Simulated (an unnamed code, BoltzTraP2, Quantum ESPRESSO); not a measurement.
**Quantum ESPRESSO and the unnamed code on the carriers of BN**

Wanted: the same band-edge quantities of BN from two programs at one cell.

Program: Quantum ESPRESSO 7.5 and the unnamed code. Level of theory: DFT LDA, scalar-relativistic, plane waves, PseudoDojo norm-conserving pseudopotentials. Results are calculated unless marked as measured.

### Step 1. The starting structure

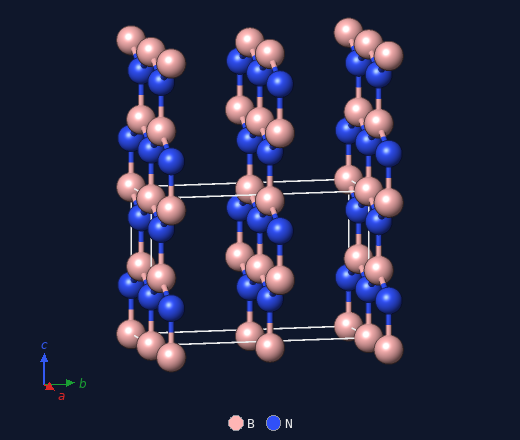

The starting structure, seen slightly off an axis (boron pink, nitrogen blue). 2×1×2 cells are drawn. This picture shows the conventional cell, with its axes. Some periodic images of atoms are drawn too.

### Step 2. Ground state, Quantum ESPRESSO

The self-consistent density of the unstrained cell, on which its band runs build.

scf.in

```
&CONTROL
  calculation = 'scf'
  prefix      = 'x'
  outdir      = './tmp'
  pseudo_dir  = './pseudo'
  tprnfor     = .true.
  tstress     = .true.
/
&SYSTEM
  ibrav       = 0
  nat         = 2
  ntyp        = 2
  ecutwfc     = 84.0
  occupations = 'fixed'
  nbnd        = 6
/
&ELECTRONS
  conv_thr         = 1.0d-12
  mixing_beta      = 0.7
  electron_maxstep = 100
/
ATOMIC_SPECIES
 B      10.8100  B.upf
 N      14.0070  N.upf
CELL_PARAMETERS angstrom
     2.487321464   -0.002382553    0.002070078
    -1.238464110    2.157076971   -0.001900714
    -0.622002154   -1.079008877    3.247407109
ATOMIC_POSITIONS crystal
 B      0.002546216   0.002246162  -0.006595019
 N      0.336111181   0.668676235   0.993400019
K_POINTS automatic
 10 10 10 0 0 0
```

Started as:

```bash
$ OMP_NUM_THREADS=1 mpirun -n 4 pw.x -nk 4 -in scf.in > scf.out
```

What it wrote:

```text
Program PWSCF v.7.5

     This program is part of the open-source Quantum ESPRESSO suite
     for quantum simulation of materials; please cite
         "P. Giannozzi et al., J. Phys.:Condens. Matter 21 395502 (2009);
         "P. Giannozzi et al., J. Phys.:Condens. Matter 29 465901 (2017);
         "P. Giannozzi et al., J. Chem. Phys. 152 154105 (2020);
     in publications or presentations arising from this work. More details at

     G-vector sticks info
     --------------------
     sticks:   dense  smooth     PW     G-vecs:    dense   smooth      PW
     Sum         511     511    187                12245    12245    2503

     Using Slab Decomposition

     bravais-lattice index     =            0
     lattice parameter (alat)  =       4.7004  a.u.
     unit-cell volume          =     117.5176 (a.u.)^3
     number of atoms/cell      =            2
     number of atomic types    =            2
     number of electrons       =         8.00
     number of Kohn-Sham states=            6
     kinetic-energy cutoff     =      84.0000  Ry
     charge density cutoff     =     336.0000  Ry
     scf convergence threshold =      1.0E-12
     mixing beta               =       0.7000
     number of iterations used =            8  plain     mixing
     Exchange-correlation= SLA  PW   NOGX NOGC
                           (   1   4   0   0   0   0   0)

     celldm(1)=   4.700360  celldm(2)=   0.000000  celldm(3)=   0.000000
     celldm(4)=   0.000000  celldm(5)=   0.000000  celldm(6)=   0.000000

     crystal axes: (cart. coord. in units of alat)
               a(1) = (   0.999999  -0.000958   0.000832 )
               a(2) = (  -0.497910   0.867228  -0.000764 )
               a(3) = (  -0.250069  -0.433803   1.305583 )

     reciprocal axes: (cart. coord. in units 2 pi/alat)
               b(1) = (  1.000233  0.574611  0.382507 )
               b(2) = (  0.000786  1.153888  0.383551 )
               b(3) = ( -0.000637  0.000309  0.765922 )

     PseudoPot. # 1 for B  read from file:
     ./pseudo/B.upf
     Pseudo is Norm-conserving + core correction, Zval =  3.0
     Using radial grid of 1498 points,  4 beta functions with:
                l(1) =   0
                l(2) =   0
                l(3) =   1
                l(4) =   1

     PseudoPot. # 2 for N  read from file:
     ./pseudo/N.upf
     Pseudo is Norm-conserving + core correction, Zval =  5.0
     Using radial grid of 1058 points,  4 beta functions with:
                l(1) =   0
                l(2) =   0
                l(3) =   1
                l(4) =   1

     atomic species   valence    mass     pseudopotential
     B                 3.00    10.81000     B ( 1.00)
     N                 5.00    14.00700     N ( 1.00)

     No symmetry found

   Cartesian axes

     site n.     atom                  positions (alat units)
         1        B      tau(   1) = (   0.0030770   0.0048064  -0.0086099  )
         2        N      tau(   2) = (  -0.2452483   0.1486328   1.2967349  )

     number of k points=   504

     Number of k-points >= 100: set verbosity='high' to print them.

     Dense  grid:    12245 G-vectors     FFT dimensions: (  27,  27,  40)

     Initial potential from superposition of free atoms

     starting charge       7.9998, renormalised to       8.0000
     Starting wfcs are    8 randomized atomic wfcs

     per-process dynamical memory:    28.1 Mb

     Self-consistent Calculation

     iteration #  1     ecut=    84.00 Ry     beta= 0.70
     Davidson diagonalization with overlap
     ethr =  1.00E-02,  avg # of iterations =  3.4

     total energy              =     -26.71400302 Ry
     estimated scf accuracy    <       0.38507423 Ry

     iteration #  2     ecut=    84.00 Ry     beta= 0.70
     Davidson diagonalization with overlap
     ethr =  4.81E-03,  avg # of iterations =  2.0

     total energy              =     -26.81277361 Ry
     estimated scf accuracy    <       0.16414273 Ry

     iteration #  3     ecut=    84.00 Ry     beta= 0.70
     Davidson diagonalization with overlap
     ethr =  2.05E-03,  avg # of iterations =  1.5

     total energy              =     -26.84064789 Ry
     estimated scf accuracy    <       0.00187316 Ry

     iteration #  4     ecut=    84.00 Ry     beta= 0.70
     Davidson diagonalization with overlap
     ethr =  2.34E-05,  avg # of iterations =  7.3

     total energy              =     -26.84237178 Ry
     estimated scf accuracy    <       0.00132630 Ry

     iteration #  5     ecut=    84.00 Ry     beta= 0.70
     Davidson diagonalization with overlap
     ethr =  1.66E-05,  avg # of iterations =  1.8

     total energy              =     -26.84259042 Ry
     estimated scf accuracy    <       0.00001255 Ry

     iteration #  6     ecut=    84.00 Ry     beta= 0.70
     Davidson diagonalization with overlap
     c_bands:  1 eigenvalues not converged
     ethr =  1.57E-07,  avg # of iterations =  5.6

     total energy              =     -26.84260476 Ry
     estimated scf accuracy    <       0.00002204 Ry

     iteration #  7     ecut=    84.00 Ry     beta= 0.70
     Davidson diagonalization with overlap
     ethr =  1.57E-07,  avg # of iterations =  2.0

     total energy              =     -26.84260979 Ry
     estimated scf accuracy    <       0.00000022 Ry

     iteration #  8     ecut=    84.00 Ry     beta= 0.70
     Davidson diagonalization with overlap
     ethr =  2.79E-09,  avg # of iterations =  3.6

     total energy              =     -26.84260980 Ry
     estimated scf accuracy    <       0.00000017 Ry

     iteration #  9     ecut=    84.00 Ry     beta= 0.70
     Davidson diagonalization with overlap
     ethr =  2.13E-09,  avg # of iterations =  1.3

     total energy              =     -26.84260982 Ry
     estimated scf accuracy    <       0.00000001 Ry

     iteration # 10     ecut=    84.00 Ry     beta= 0.70
     Davidson diagonalization with overlap
     ethr =  1.59E-10,  avg # of iterations =  3.4

     total energy              =     -26.84260982 Ry
     estimated scf accuracy    <          5.4E-11 Ry

     iteration # 11     ecut=    84.00 Ry     beta= 0.70
     Davidson diagonalization with overlap
     ethr =  6.71E-13,  avg # of iterations =  4.1

     total energy              =     -26.84260982 Ry
     estimated scf accuracy    <          2.4E-10 Ry

     iteration # 12     ecut=    84.00 Ry     beta= 0.70
     Davidson diagonalization with overlap
     ethr =  6.71E-13,  avg # of iterations =  2.0

     total energy              =     -26.84260982 Ry
     estimated scf accuracy    <          2.4E-11 Ry

     iteration # 13     ecut=    84.00 Ry     beta= 0.70
     Davidson diagonalization with overlap
     ethr =  3.01E-13,  avg # of iterations =  2.0

     End of self-consistent calculation

     Number of k-points >= 100: set verbosity='high' to print the bands.

     highest occupied, lowest unoccupied level (ev):     4.9851    8.3324

!    total energy              =     -26.84260982 Ry
     estimated scf accuracy    <          2.0E-13 Ry

     The total energy is the sum of the following terms:
     one-electron contribution =      -7.22873576 Ry
     hartree contribution      =       7.84665007 Ry
     xc contribution           =      -8.63340952 Ry
     ewald contribution        =     -18.82711461 Ry

     convergence has been achieved in  13 iterations

     Forces acting on atoms (cartesian axes, Ry/au):

     atom    1 type  1   force =    -0.00000988    0.00000573    0.00001462
     atom    2 type  2   force =     0.00000988   -0.00000573   -0.00001462

     Total force =     0.000026     Total SCF correction =     0.000000

     Computing stress (Cartesian axis) and pressure

          total   stress  (Ry/bohr**3)                   (kbar)     P=        0.95
   0.00000218  -0.00000004   0.00000041            0.32       -0.01        0.06
  -0.00000004   0.00000214  -0.00000024           -0.01        0.31       -0.03
   0.00000041  -0.00000024   0.00001500            0.06       -0.03        2.21

     Writing all to output data dir ./tmp/x.save/ :
     XML data file, charge density, pseudopotentials, collected wavefunctions

   JOB DONE.
```

Wall time 23 s (4 MPI ranks of Arm Neoverse V2, shared host); peak memory 0.08 GiB.

Numbers from this step:

```
free energy                  : -365.2123 eV
energy per atom              : -182.6062 eV
volume per atom              : 8.707 Å³
pressure                     : 0.09467 GPa
gap on the ground-state mesh : 3.347 eV
```

At this level the gap is 3.35 eV on the k-mesh of the self-consistent run, which can miss the band edges.

### Step 3. Bands over the whole zone, Quantum ESPRESSO

Transport needs the bands over the whole zone. They are solved at fixed density on 8×8×8 points, with empty bands.

nscf.in

```
&CONTROL
  verbosity = 'high'
  calculation = 'nscf'
  prefix      = 'x'
  outdir      = './tmp'
  pseudo_dir  = './pseudo'
/
&SYSTEM
  nbnd = 12
  ibrav       = 0
  nat         = 2
  ntyp        = 2
  ecutwfc     = 84.0
  occupations = 'fixed'
/
&ELECTRONS
  diago_full_acc = .true.
  diago_thr_init = 1.0d-9
  conv_thr         = 1.0d-12
  mixing_beta      = 0.7
  electron_maxstep = 100
/
ATOMIC_SPECIES
 B      10.8100  B.upf
 N      14.0070  N.upf
CELL_PARAMETERS angstrom
     2.487321464   -0.002382553    0.002070078
    -1.238464110    2.157076971   -0.001900714
    -0.622002154   -1.079008877    3.247407109
ATOMIC_POSITIONS crystal
 B      0.002546216   0.002246162  -0.006595019
 N      0.336111181   0.668676235   0.993400019
K_POINTS automatic
 8 8 8 0 0 0
```

Started as:

```bash
$ OMP_NUM_THREADS=1 mpirun -n 4 pw.x -nk 4 -in nscf.in > nscf.out
```

What it wrote:

```text
[banner, memory and clock lines left out]
Program PWSCF v.7.5

     Atomic positions and unit cell read from directory:
     ./tmp/x.save/

     G-vector sticks info

     bravais-lattice index     =            0
     lattice parameter (alat)  =       4.7004  a.u.
     unit-cell volume          =     117.5176 (a.u.)^3
     number of atoms/cell      =            2
     number of atomic types    =            2
     number of electrons       =         8.00
     number of Kohn-Sham states=           12
     kinetic-energy cutoff     =      84.0000  Ry
     charge density cutoff     =     336.0000  Ry
     Exchange-correlation= SLA  PW   NOGX NOGC
                           (   1   4   0   0   0   0   0)

     celldm(1)=   4.700360  celldm(2)=   0.000000  celldm(3)=   0.000000
     celldm(4)=   0.000000  celldm(5)=   0.000000  celldm(6)=   0.000000

     crystal axes: (cart. coord. in units of alat)
               a(1) = (   0.999999  -0.000958   0.000832 )
               a(2) = (  -0.497910   0.867228  -0.000764 )
               a(3) = (  -0.250069  -0.433803   1.305583 )

     reciprocal axes: (cart. coord. in units 2 pi/alat)
               b(1) = (  1.000233  0.574611  0.382507 )
               b(2) = (  0.000786  1.153888  0.383551 )
               b(3) = ( -0.000637  0.000309  0.765922 )

     PseudoPot. # 1 for B  read from file:
     ./pseudo/B.upf
     Pseudo is Norm-conserving + core correction, Zval =  3.0
     Using radial grid of 1498 points,  4 beta functions with:
                l(1) =   0
                l(2) =   0
                l(3) =   1
                l(4) =   1

     PseudoPot. # 2 for N  read from file:
     ./pseudo/N.upf
     Pseudo is Norm-conserving + core correction, Zval =  5.0
     Using radial grid of 1058 points,  4 beta functions with:
                l(1) =   0
                l(2) =   0
                l(3) =   1
                l(4) =   1

     atomic species   valence    mass     pseudopotential
     B                 3.00    10.81000     B ( 1.00)
     N                 5.00    14.00700     N ( 1.00)

     No symmetry found

   Cartesian axes

     site n.     atom                  positions (alat units)
         1        B      tau(   1) = (   0.0030770   0.0048064  -0.0086099  )
         2        N      tau(   2) = (  -0.2452483   0.1486328   1.2967349  )

   Crystallographic axes

     site n.     atom                  positions (cryst. coord.)
         1        B      tau(   1) = (  0.0025462  0.0022462 -0.0065950  )
         2        N      tau(   2) = (  0.3361112  0.6686762  0.9934000  )

     number of k points=   260
                       cart. coord. in units 2pi/alat
        k(    1) = (   0.0000000   0.0000000   0.0000000), wk =   0.0039062
        k(    2) = (  -0.0000796   0.0000386   0.0957403), wk =   0.0078125
        k(    3) = (  -0.0001593   0.0000773   0.1914805), wk =   0.0078125
        k(    4) = (  -0.0002389   0.0001159   0.2872208), wk =   0.0078125
        k(    5) = (   0.0003186  -0.0001545  -0.3829610), wk =   0.0039062
        k(    6) = (   0.0000983   0.1442360   0.0479438), wk =   0.0078125
        [...]

                       cryst. coord.
        k(    1) = (   0.0000000   0.0000000   0.0000000), wk =   0.0039062
        k(    2) = (  -0.0000000  -0.0000000   0.1250000), wk =   0.0078125
        k(    3) = (  -0.0000000  -0.0000000   0.2500000), wk =   0.0078125
        k(    4) = (  -0.0000000   0.0000000   0.3750000), wk =   0.0078125
        k(    5) = (   0.0000000   0.0000000  -0.5000000), wk =   0.0039062
        k(    6) = (  -0.0000000   0.1250000  -0.0000000), wk =   0.0078125
        [...]

     Dense  grid:    12245 G-vectors     FFT dimensions: (  27,  27,  40)

     Dynamical RAM for                 wfc:       0.28 MB

     Dynamical RAM for     wfc (w. buffer):       0.28 MB

     Dynamical RAM for           str. fact:       0.37 MB

     Dynamical RAM for           local pot:       0.00 MB

     Dynamical RAM for          nlocal pot:       0.37 MB

     Dynamical RAM for                qrad:       0.84 MB

     Dynamical RAM for          rho,v,vnew:       1.23 MB

     Dynamical RAM for           G-vectors:       0.79 MB

     Dynamical RAM for          h,s,v(r/c):       0.03 MB

     Dynamical RAM for          <psi|beta>:       0.00 MB

     Dynamical RAM for                 psi:       0.56 MB

     Dynamical RAM for                hpsi:       0.56 MB

     Dynamical RAM for      wfcinit/wfcrot:       0.56 MB

     The potential is recalculated from file :
     ./tmp/x.save/charge-density

     Starting wfcs are    8 randomized atomic wfcs +    4 random wfcs

     Band Structure Calculation
     Davidson diagonalization with overlap

     Computing kpt #:     1  of    65 on this pool

     Computing kpt #:     2  of    65 on this pool

     Computing kpt #:     3  of    65 on this pool

     Computing kpt #:     4  of    65 on this pool

     Computing kpt #:     5  of    65 on this pool

     Computing kpt #:     6  of    65 on this pool

     Computing kpt #:     7  of    65 on this pool

     Computing kpt #:     8  of    65 on this pool

     Computing kpt #:     9  of    65 on this pool

     Computing kpt #:    10  of    65 on this pool

     Computing kpt #:    11  of    65 on this pool

     Computing kpt #:    12  of    65 on this pool

     Computing kpt #:    13  of    65 on this pool

     Computing kpt #:    14  of    65 on this pool

     Computing kpt #:    15  of    65 on this pool

     Computing kpt #:    16  of    65 on this pool

[...]
Computing kpt #:    58  of    65 on this pool

     Computing kpt #:    59  of    65 on this pool

     Computing kpt #:    60  of    65 on this pool

     Computing kpt #:    61  of    65 on this pool

     Computing kpt #:    62  of    65 on this pool

     Computing kpt #:    63  of    65 on this pool

     Computing kpt #:    64  of    65 on this pool

     Computing kpt #:    65  of    65 on this pool

     ethr =  1.00E-09,  avg # of iterations = 27.4

     End of band structure calculation

          k = 0.0000 0.0000 0.0000 (  1541 PWs)   bands (ev):

   -12.9241   0.7004   3.4941   3.4981   9.9120  16.5207  16.6453  18.0215
    20.0647  30.6138  32.9976  33.3334

          k =-0.0001 0.0000 0.0957 (  1514 PWs)   bands (ev):

   -12.8738   0.2563   3.4908   3.4965  10.6716  16.5273  16.6160  18.0045
    20.1464  30.4517  32.8566  33.6896

          k =-0.0002 0.0001 0.1915 (  1506 PWs)   bands (ev):

   -12.7479  -0.6539   3.4733   3.5022  12.4389  16.5441  16.5462  17.9367
    20.4367  30.0586  31.7036  34.7358

          k =-0.0002 0.0001 0.2872 (  1500 PWs)   bands (ev):

   -12.6147  -1.4236   3.4560   3.5078  14.2571  16.4781  16.5622  17.7939
    21.0164  28.7954  30.6144  34.5421

     [... levels at further points cut ...]
          k =-0.5002-0.8644-0.7660 (  1534 PWs)   bands (ev):

    -9.4521  -3.9548   0.5597   3.1577   8.3324  14.9792  19.6795  24.1569
    25.7014  26.5898  31.0735  31.6830

     highest occupied, lowest unoccupied level (ev):     5.0784    8.3324

     XML data file, pseudopotentials, collected wavefunctions
```

It took 9.5 s on 4 MPI ranks; peak memory 0.09 GiB.

This step gave:

| Property | Result |
| --- | --- |
| gap on the band mesh | 3.254 eV |

[end of part 1 of 4]

[Launcher and loader lines and one remark on files are left out of these logs.]

[Logs are printed without paths, hosts, clocks, repeated set-up lines and the standing remarks that a program may print on its own settings, such as how far it seeks lower states.]

[Hosts, paths, dates, database ids (printed as entryN), source tags and the programs' standing remarks are cut or masked in the printed files.]
